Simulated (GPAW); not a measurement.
BaS (Fm-3m): refractive index against wavelength

The refractive index of BaS (Fm-3m) below the direct gap (2.30 eV on the mesh) is read from one computed spectrum, n = √(Re ε).

Symmetry: Fm-3m, No. 225, cubic system. Conventional cell: a = 6.388 Å, b = 6.388 Å, c = 6.388 Å, α = 90.00°, β = 90.00°, γ = 90.00°. Around Ba on site a lie 6 S at 3.19 Å. Around S on site b lie 6 Ba at 3.19 Å.

Method: GPAW 26.7.0, PBE, RPA, k-mesh 9×9×9, local fields up to 50 eV, Lorentzian half width 0.15 eV.

Launch of the response step: `OMP_NUM_THREADS=1 python df.py`. The run took 1.9 min, its band step included, on 1 thread of Arm Neoverse V1, on a shared host.

| wavelength (nm) | photon energy E (eV) | n |
| --- | --- | --- |
| 3000 | 0.413 | 2.1267 |
| 2000 | 0.620 | 2.1333 |
| 1550 | 0.800 | 2.1415 |
| 1310 | 0.946 | 2.1499 |
| 1064 | 1.165 | 2.1661 |
| 850 | 1.459 | ? |

In the single-oscillator model n² − 1 = E₀E_d/(E₀² − E²), so 1/(n² − 1) = E₀/E_d − E²/(E₀E_d) is linear in E².

Working, on the rows shown:

| x = E² (eV²) | y = 1/(n² − 1) |
| --- | --- |
| 0.170801 | 0.283861 |
| 0.384302 | 0.281613 |
| 0.639837 | 0.278861 |
| 0.895757 | 0.276085 |
| 1.35784 | 0.270857 |

Means: x̄ = 0.68971, ȳ = 0.27826. Σ(x − x̄)(y − ȳ) = -0.009355, Σ(x − x̄)² = 0.8539. Slope = -0.009355 / 0.8539 = -0.01096; intercept = ȳ − slope · x̄ = 0.28581. Turned back into n, the line misses the rows shown by at most 0.00027.

Problem. Predict the last column of the withheld row from the fit.

Solution. At x = 2.1276 the line gives y = 0.2625, that is 2.1931. The run gave 2.1960, so the extrapolation is off by 0.0029, 4 % of the range in the table.

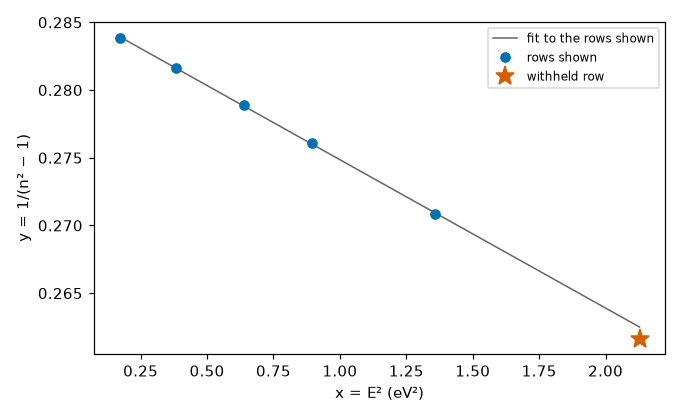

Refitted with all rows, the slope is -0.01137 and the intercept 0.28605. These give E₀ = √(intercept/−slope) = 5.02 eV and E_d = E₀/intercept = 17.5 eV; E₀ is 2.2 times the direct gap. The electronic limit at long wavelengths, without lattice vibrations, is n = √(1 + 1/intercept) = 2.120. Excitons are left out; PBE gaps are as a rule too small. The values come from a sum over the points of one k-mesh and carry its error, which grows as the direct gap shrinks. Spin-orbit coupling is left out.
